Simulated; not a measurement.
# Single-point calculation of TaN

System: TaN (P-6m2, 2 atoms in the cell).
Method: DFT, PBEsol, plane waves, PAW, no spin polarisation.

The structure derives from an entry of the Crystallography Open Database. Figures and captions count atoms from 1; the log counts them from 0 in places.

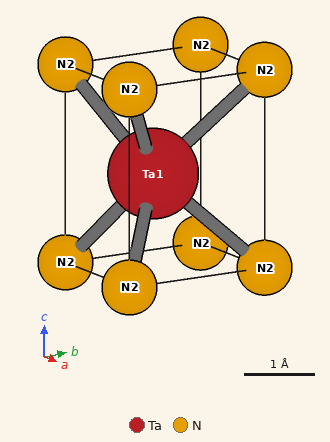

**Figure 1.** The structure as given in the input (ball-and-stick view of the cell of the calculation, set on other vectors, seen slightly off an axis; atoms are numbered from 1 in the order of the input).

Results in brief

```json
{"quantity": "outcome", "value": "converged"}
{"quantity": "space group (tolerance 0.01 Å)", "value": "P-6m2 (187)"}
{"quantity": "electrons treated", "value": "18"}
{"quantity": "free energy", "value": "−10187.6438 eV"}
{"quantity": "Fermi energy", "value": "20.347 eV"}
{"quantity": "gap on the k-point mesh", "value": "none (metallic)"}
{"quantity": "pressure", "value": "0.00 GPa"}
{"quantity": "largest force (length of the vector)", "value": "0.001 eV/Å"}
{"quantity": "hardware", "value": "2 threads of Arm Neoverse V1, 24 GiB of memory available, shared host"}
{"quantity": "wall time", "value": "14 s (CPU time 27 s)"}
{"quantity": "peak memory", "value": "0.62 GiB"}
```

Remarks

Settings chosen away from the usual ones: kpoints.mp_grid.shift set to [0.5, 0.5, 0.5]. The program warns: the k-point mesh lowers the symmetry that the run can use. Spin–orbit coupling is left out, which matters for Ta.

Input
```yaml
crystal:
  lattice:
    - [2.9239890447, 0.0, 0.0]
    - [-1.4619945224, 6.2750771106, 0.0]
    - [0.0, -2.6266058737, 1.1584553433]
  atoms:
    - { symbol: Ta, position: [0.6666666667, 0.3333333333, 0.1666666667] }
    - { symbol: "N", position: [0.0, 0.0, 0.0] }
basis:
  ecutwfc: 420
kpoints:
  mp_grid: { grid: [12, 6, 29], shift: [0.5, 0.5, 0.5] }
hamiltonian:
  xc: pbesol
scf:
  occupations: { method: gaussian, width: 0.1 }
output:
  forces: true
  eigenvalues: true
  stress: true
```

Run as:
```bash
dft run input.yaml --threads 2 --pin off --max-ram 5120MiB --backend cpu --events-out ev --progress --plain --runs-dir out
```

Log
```
Warning: crystal.symmetry: narrowed to the stabiliser of the k-point mesh — unitary ops 12 → 1; excluded 11 operations that carry a point of the 12×6×29 mesh (shift [0.5, 0.5, 0.5]) off the mesh (the run samples exactly the mesh kpoints.mp_grid names, as under crystal.symmetry.detect: false, and its converged state has the mesh's symmetry, not the crystal's; ε∞, the Born charges and the force constants of a linear response (`dielectric:` by the response, `phonons.method: dfpt`) are averaged over those of the crystal's operations that the state keeps within a tolerance, where `mesh_tensors`, `unaveraged_element` or `gamma_mean_max_change_ev_ang2` stands beside them; a row that `dielectric.field_direction` solves alone is averaged likewise, with nothing beside; a Γ-centred mesh of equal divisions is mapped onto itself by every operation and keeps the whole group, as does a half-shifted one under kpoints.further_shifts: images)
basis.fft_grid_basis auto: the FFT boxes are laid along the combinations [[1, 0, 0], [1, 1, 2], [0, 0, 1]] of the cell's own vectors, 2.924, 2.924 and 2.871 Å long. The dense box has 20×25×20 points. Along the cell's own vectors, as sized, it would have 20×45×20, 1.80 times as many. basis.fft_grid_basis: typed keeps the cell's own vectors: state it where this run's energies or levels are differenced outside the engine with another run's, or held beside a run that keeps those vectors.
Engine: dft, aarch64-unknown-linux-gnu
Pseudopotentials: kind: paw
Pseudopotential: Ta, paw, valence charge 13, recommended cutoff 420 eV (normal), Ta.paw
Pseudopotential: N, paw, valence charge 5, recommended cutoff 420 eV (normal), N.paw
Functional definition: PBEsol
  exchange = pbesol_x
  correlation = pbesol_c
Crystal: 2 atoms, lattice volume = 21.256 Å³
Basis set: ecut = 420 eV, 405 PW (Γ), FFT grids on a1, a1+a2+2a3, a3, exchange–correlation on 40×50×40 points (8 copies of the dense FFT grid, shifted against one another)
Bands: 13, of which v1, the nominal top of the filled ones, is band 9 counted from 1 (8 counted from 0)
Symmetry: 1 space group operations
k-points: 1044 of 2088 (time reversal used)
Non-local potential: Ta, projectors of the file, l = 0: 3, l = 1: 2, l = 2: 2, l = 3: 1
Non-local potential: N, projectors of the file, l = 0: 2, l = 1: 2, l = 2: 1
PAW form: soft (Blöchl's): semilocal exchange-correlation on the pseudo side does not see the compensation charge
PAW frozen core: Ta, regenerated for the run's functional, and the local potential with it (the file was generated under x = pbe(κ = 0.804, μ = 0.2195149727645171), c = pbe(β = 0.06672455060314922))
PAW frozen core: N, regenerated for the run's functional, and the local potential with it (the file was generated under x = pbe(κ = 0.804, μ = 0.2195149727645171), c = pbe(β = 0.06672455060314922))
PAW one-centre angular grid: Ta, 590 points (default); XC on 64 Gauss nodes
PAW one-centre angular grid: N, 110 points (default); XC on 64 Gauss nodes
Initial density: superposition of atomic densities (neutral atoms: chi_scale 0, normalization atom), corrected by the library's trained network
Initial wavefunctions: pseudopotential atomic-orbital guess
Functional: x = pbesol(κ = 0.804, μ = 0.12345679012345678), c = pbesol(β = 0.046)
SCF iter   1: F=—  HF=-10187.656537 eV  |F-HF|=—  |Δ(HF+E_count)|=         —  Δρ=1.75e-2  dr2=6.22e-2  ethr=1.77e-3  ⟨swp⟩=5.6  Hψ=67592  notcnv=0
preconditioner: auto → none  [metal: Δε(μ)=0.032 eV  Ē_g=11.094 eV  σ=0.100 eV  W_gap=0.18  n_scr=8 (ndim 8)  ℏωp=25.5 eV  f_vac=0.000  D(μ)=0.09/eV (n_scr^D=0)  sad-step TF]
SCF iter   2: F=—  HF=-10187.649668 eV  |F-HF|=—  |Δ(HF+E_count)|=   6.87e-3  Δρ=1.06e-2  dr2=2.66e-2  ethr=3.46e-4  ⟨swp⟩=1.0  Hψ=21924  notcnv=0
SCF iter   3: F=—  HF=-10187.643823 eV  |F-HF|=—  |Δ(HF+E_count)|=   5.84e-3  Δρ=1.12e-3  dr2=1.55e-4  ethr=1.48e-4  ⟨swp⟩=2.1  Hψ=19336  notcnv=0
SCF iter   4: F=—  HF=-10187.643753 eV  |F-HF|=—  |Δ(HF+E_count)|=   7.01e-5  Δρ=2.24e-4  dr2=6.80e-6  ethr=8.60e-7  ⟨swp⟩=2.0  Hψ=21945  notcnv=0
SCF iter   5: F=—  HF=-10187.643770 eV  |F-HF|=—  |Δ(HF+E_count)|=   1.67e-5  Δρ=1.88e-5  dr2=3.58e-8  ethr=3.78e-8  ⟨swp⟩=2.3  Hψ=19288  notcnv=0
SCF iter   6: F=-10187.643770 eV  HF=-10187.643770 eV  |F-HF|=9.28e-11  |Δ(HF+E_count)|=  9.31e-10  Δρ=3.21e-6  dr2=6.60e-10  ethr=1.99e-10  ⟨swp⟩=2.4  Hψ=50708  notcnv=0
SCF 1 converged in 6 iterations: F = -10187.643770 eV  dr2 = 6.60e-10
  greatest PAW one-centre occupation: 1.000 electrons in one spin orbital (limit 2), on the Ta atom at site 0 (counted from 0), in its partial waves of l = 0
```

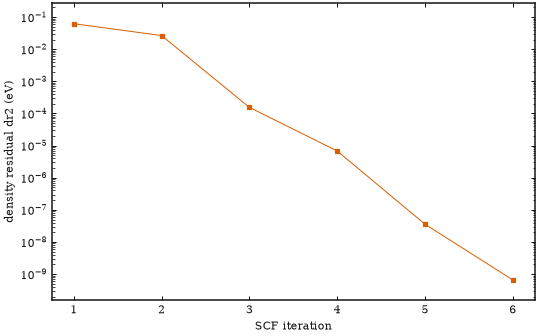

**Figure 2.** Convergence of the self-consistent field: density residual dr2 against the SCF iteration. The residual falls at every step.

```
SCF converged after 6 iterations
Free energy (F): -10187.643770 eV
Harris-Foulkes:  -10187.643770 eV  (|F-HF|=9.28e-11)
Internal energy: -10187.643379 eV  (E = F + TS)
E sigma→0 (E₀):  -10187.643574 eV
Entropy (-TS):   -0.000390 eV (-0.195 meV/atom)
Fermi energy:    20.347493 eV
--- Per-component energies (eV) ---
  E_band       = -49.165151
  E_kinetic    = 499.968378
  E_local      = -595.477412  (includes V_loc(G=0)·N_el)
  E_nonlocal   = 62.700991
  E_hartree    = 200.441834
  E_xc         = -278.241998
  E_vxc        = -282.106899  (∫ρ·V_xc dr)
  E_paw        = -8395.498048  (= ΣΔE_a)
  E_vpaw       = -135.133772  (= ΣTr[D̂ρ^β])
  E_aug_tail   = 0.000177  (compensation charges beyond the density's cutoff)
  E_ewald      = -1681.779046
  E_core_change = 0.241745  (= ΣΔE_core)
  E_smearing   = -0.000390  (= −TS)
  E_closure    = 0.000000  (closes the sum)
  Σ components = -10187.643770   (vs F -10187.643770, Δ=0.00e0)
--- Forces (eV/Å), atoms counted from 1 ---
  atom   1  Ta     0.00032464    -0.00008471    -0.00039655
  atom   2  N     -0.00032443     0.00008132     0.00039851
  max |Σ_I F_I| component: 3.39e-6 eV/Å
--- Stress (GPa, compression-positive) ---
        0.049391      -0.021526      -0.036597
       -0.021526      -0.018398       0.000722
       -0.036597       0.000722      -0.020210
  P = ⅓ Tr σ = 0.0036 GPa (0.036 kbar)
--- Band table (eV; the first three rows and the last of 1044) ---
  k-point 0: bands = ["-47.9437", "-14.2836", "-14.2580", "-14.0872", "2.9917", "14.7027", "16.0659", "16.5431", "16.9710", "23.1839", "23.9483", "24.1029", "24.3894"]
  k-point 1: bands = ["-47.9270", "-14.4686", "-14.2768", "-14.1345", "3.4512", "13.9478", "16.0937", "16.3635", "17.2918", "22.6713", "23.5366", "24.7454", "24.9120"]
  k-point 2: bands = ["-47.9071", "-14.6930", "-14.2868", "-14.1850", "3.9819", "13.2520", "15.5570", "16.5550", "17.6339", "22.5628", "23.3800", "24.9433", "25.3363"]
  k-point 1043: bands = ["-47.8817", "-15.0067", "-14.3483", "-14.1670", "4.7823", "12.3687", "15.2689", "16.1348", "18.0978", "22.6974", "22.9367", "25.2805", "26.5290"]
```

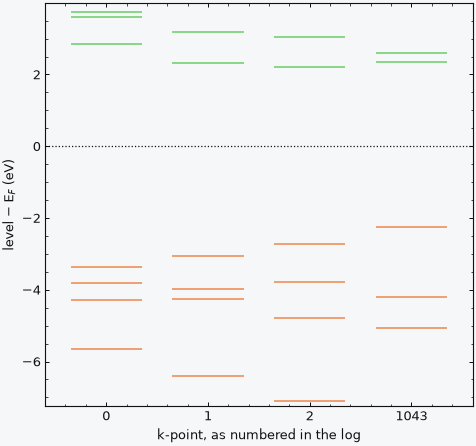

**Figure 3.** Kohn–Sham levels near the Fermi level (dotted) at the few k-points that the log prints; levels within 0.02 eV of each other stand side by side. The system is metallic on the full mesh.
